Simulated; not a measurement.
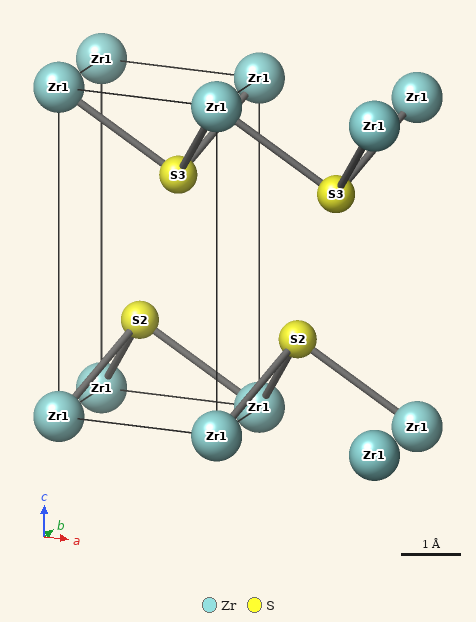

*The structure (ball-and-stick view of the cell of the calculation, repeated 2 × 1 × 1, seen slightly off an axis; atoms are numbered from 1 in the order of the input).*

Single-point calculation, with input and output: ZrS2

System: ZrS2 (P-3m1, 3 atoms in the cell).
Method: DFT, PBE, dispersion d3bj, plane waves, PAW, no spin polarisation.

The structure derives from an entry of the Crystallography Open Database. Figures and captions count atoms from 1; the log counts them from 0 in places.

**Log**
```
Engine: dft, x86_64-unknown-linux-gnu
Pseudopotentials: kind: paw
Pseudopotential: Zr, paw, valence charge 12, recommended cutoff 420 eV (normal), Zr.paw
Pseudopotential: S, paw, valence charge 6, recommended cutoff 420 eV (normal), S.paw
Functional definition: PBE
  parameter kappa = 0.804
  parameter beta = 0.06672455060314922
  exchange = pbe_x(kappa = kappa, mu = beta*pi^2/3)
  correlation = pbe_c(beta = beta)
Crystal: 3 atoms, lattice volume = 65.495 Å³
Basis set: ecut = 699.3326265218916 eV, 2755 PW (Γ), exchange–correlation on 96×96×150 points (27 copies of the dense FFT grid, shifted against one another)
Bands: 16, of which v1, the nominal top of the filled ones, is band 12 counted from 1 (11 counted from 0)
Symmetry: 12 space group operations
Space group: P-3m1 (ITA 164), of the structure as read, at distance tolerance 4.0e-5 Å
k-points: 62 of 486
Non-local potential: Zr, projectors of the file, l = 0: 3, l = 1: 2, l = 2: 2, l = 3: 2
Non-local potential: S, projectors of the file, l = 0: 2, l = 1: 2, l = 2: 2
PAW form: soft (Blöchl's): semilocal exchange-correlation on the pseudo side does not see the compensation charge
PAW one-centre angular grid: Zr, 590 points (default); XC on 64 Gauss nodes
PAW one-centre angular grid: S, 110 points (default); XC on 64 Gauss nodes
Initial density: superposition of atomic densities (neutral atoms: chi_scale 0, normalization atom), corrected by the library's trained network
Initial wavefunctions: pseudopotential atomic-orbital guess
Functional: x = pbe(κ = 0.804, μ = 0.2195149727645171), c = pbe(β = 0.06672455060314922)
SCF iter   1: F=—  HF=-5993.669475 eV  |F-HF|=—  |Δ(HF+E_count)|=         —  Δρ=1.44e-3  dr2=1.74e-3  ethr=1.77e-3  ⟨swp⟩=5.9  Hψ=4176  notcnv=0
preconditioner: auto → Resta (q_TF=auto, 2.308 Å⁻¹)  ε∞=6.4  [insulator: Δε(μ)=0.702 eV  Ē_g=7.873 eV  σ=0.020 eV  W_gap=1.00  n_scr=22 (ndim 8)  ℏωp=18.4 eV  f_vac=0.009  D(μ)=0.00/eV (n_scr^D=0)  ε∞_Penn≈6.4]
SCF iter   2: F=—  HF=-5993.670069 eV  |F-HF|=—  |Δ(HF+E_count)|=   5.94e-4  Δρ=8.37e-4  dr2=1.09e-3  ethr=7.25e-6  ⟨swp⟩=4.6  Hψ=3418  notcnv=0  defer=19
SCF iter   3: F=—  HF=-5993.669786 eV  |F-HF|=—  |Δ(HF+E_count)|=   2.84e-4  Δρ=4.24e-4  dr2=1.95e-4  ethr=4.53e-6  ⟨swp⟩=3.2  Hψ=2382  notcnv=0  defer=6
iter 4 solved again at ethr=6.23e-8 eV; its pass at ethr=8.12e-7 eV (dr2=1.50e-5 eV) is discarded
SCF iter   4: F=—  HF=-5993.669725 eV  |F-HF|=—  |Δ(HF+E_count)|=   6.00e-5  Δρ=7.79e-5  dr2=1.95e-5  ethr=6.23e-8  ⟨swp⟩=3.1  Hψ=3797  notcnv=0  defer=2
eigensolver tolerance schedule calibrated: the retry pair's looser diagonalisation under-reported the residual by θ = 0.23 (0.21/decade); ethr = c·dr2/N_el runs at the constant in force after the calibration composes with the one it found (an armed cap, an earlier calibration), c = 2.3e-2
SCF iter   5: F=—  HF=-5993.669721 eV  |F-HF|=—  |Δ(HF+E_count)|=   4.61e-6  Δρ=2.59e-5  dr2=9.64e-7  ethr=1.85e-8  ⟨swp⟩=3.7  Hψ=2254  notcnv=0  defer=4
SCF iter   6: F=-5993.669721 eV  HF=-5993.669721 eV  |F-HF|=9.35e-9  |Δ(HF+E_count)|=   2.98e-7  Δρ=3.36e-6  dr2=1.08e-8  ethr=9.12e-10  ⟨swp⟩=3.3  Hψ=2141  notcnv=0  defer=3
the search or the solves at the SCF's close seem to have found levels that the self-consistency loop had missed (the run counts 1). By its estimate they hold under 1e-12 electrons; where the run keeps them, the occupations were computed again with them
SCF 1 converged in 6 iterations: F = -5993.669721 eV  dr2 = 1.08e-8
  Residual-converged pass: ⟨swp⟩=3.5  Hψ=2519  notcnv=0  max |occ|·‖R‖ = 6.5e-6 eV (tolerance 6.7e-6 eV)  dr2=1.39e-8  dr2_onsite=6.10e-10  max |Δocc| = 7.1e-140
  greatest PAW one-centre occupation: 0.996 electrons in one spin orbital (limit 2), on the Zr atom at site 0 (counted from 0), in its partial waves of l = 0
SCF converged after 6 iterations
Stability not checked: this state was not tested for a lower state beside it, because a direct minimisation reached the state, and no test of it is asked (direct_minimisation; see scf.lower_state_search)
Free energy (F): -5993.669721 eV
Harris-Foulkes:  -5993.669721 eV  (|F-HF|=9.35e-9)
Internal energy: -5993.669721 eV  (E = F + TS)
E sigma→0 (E₀):  -5993.669721 eV
Fermi energy:    8.136286 eV
--- Per-component energies (eV) ---
  E_band       = -152.547460
  E_kinetic    = 547.663517
  E_local      = -1224.713718  (includes V_loc(G=0)·N_el)
  E_nonlocal   = 134.710648
  E_hartree    = 423.286605
  E_xc         = -357.262395
  E_vxc        = -367.515811  (∫ρ·V_xc dr)
  E_paw        = -4153.886851  (= ΣΔE_a)
  E_vpaw       = -89.263238  (= ΣTr[D̂ρ^β])
  E_aug_tail   = -0.000002  (compensation charges beyond the density's cutoff)
  E_ewald      = -1362.378026
  E_disp       = -1.089497  (pairwise vdW)
  E_smearing   = -0.000000  (= −TS)
  E_closure    = -0.000000  (closes the sum)
  Σ components = -5993.669721   (vs F -5993.669721, Δ=0.00e0)
--- Forces (eV/Å), atoms counted from 1 ---
  atom   1  Zr    -0.00000000     0.00000000     0.00000000
  atom   2  S      0.00000000    -0.00000000    -0.00321493
  atom   3  S     -0.00000000     0.00000000     0.00321493
  max |Σ_I F_I| component: 1.85e-17 eV/Å
--- Stress (GPa, compression-positive) ---
       -0.038907       0.000000      -0.000000
        0.000000      -0.038907       0.000000
       -0.000000       0.000000      -0.043799
  P = ⅓ Tr σ = -0.0405 GPa (-0.405 kbar)
--- Band table (eV; the first three rows and the last of 62) ---
  k-point 0: bands = ["-41.3225", "-19.3993", "-19.2363", "-19.2363", "-5.2330", "-3.6060", "2.9853", "4.8120", "4.8120", "7.5447", "7.5447", "7.7865", "9.1975", "9.1975", "9.9023", "12.4174"]
  k-point 1: bands = ["-41.3225", "-19.3995", "-19.2363", "-19.2363", "-5.1640", "-3.7227", "3.2202", "4.8265", "4.8265", "7.2779", "7.4923", "7.4923", "9.1849", "9.1849", "10.0774", "12.5418"]
  k-point 2: bands = ["-41.3225", "-19.4000", "-19.2363", "-19.2363", "-4.9858", "-3.9917", "3.8291", "4.8567", "4.8567", "6.2950", "7.3903", "7.3903", "9.1590", "9.1590", "10.2570", "12.8063"]
  k-point 61: bands = ["-41.2982", "-19.4334", "-19.4334", "-19.3271", "-3.8463", "-3.8463", "3.9840", "3.9840", "4.5632", "5.4400", "5.7964", "5.7964", "10.0118", "10.4500", "10.4500", "13.3567"]
```

This output came from the following input.

**Input**
```yaml
crystal:
  lattice:
    - [3.6354937265, 0.0, 0.0]
    - [-1.8177468633, 3.1484299225, 0.0]
    - [0.0, 0.0, 5.7220639717]
  atoms:
    - { symbol: Zr, position: [0.0, 0.0, 0.0] }
    - { symbol: S, position: [0.3333333333, 0.6666666667, 0.2552186447] }
    - { symbol: S, position: [0.6666666667, 0.3333333333, 0.7447813553] }
basis:
  ecutwfc: "51.4 Ry"
  xc_grid: 3
kpoints:
  mp_grid: { grid: [9, 9, 6] }
hamiltonian:
  xc: pbe
  dispersion: d3bj
scf:
  occupations: { method: gaussian, width: 0.02 }
  algorithm: direct_min
output:
  forces: true
  eigenvalues: true
  stress: true
```

Command:
```bash
dft run input.yaml --threads 1 --pin off --max-ram 3072MiB --backend cpu --events-out ev --progress --plain --runs-dir out
```

**Results in brief**

| quantity | value |
| --- | --- |
| outcome | converged |
| space group (tolerance 0.01 Å) | P-3m1 (164) |
| electrons treated | 24 |
| free energy | −5993.6697 eV |
| Fermi energy | 8.136 eV |
| gap on the k-point mesh | 0.70 eV |
| pressure | −0.04 GPa |
| largest force (length of the vector) | 0.003 eV/Å |
| hardware | 1 thread of Intel Xeon @ 2.50GHz (Skylake/Cascade Lake), 32 GiB of memory available, shared host |
| wall time | 20 s |
| peak memory | 0.64 GiB |

**Notes**

Settings chosen away from the usual ones: scf.algorithm set to direct_min; basis.ecutwfc set to 51.4 Ry (from 420); basis.xc_grid set to 3.
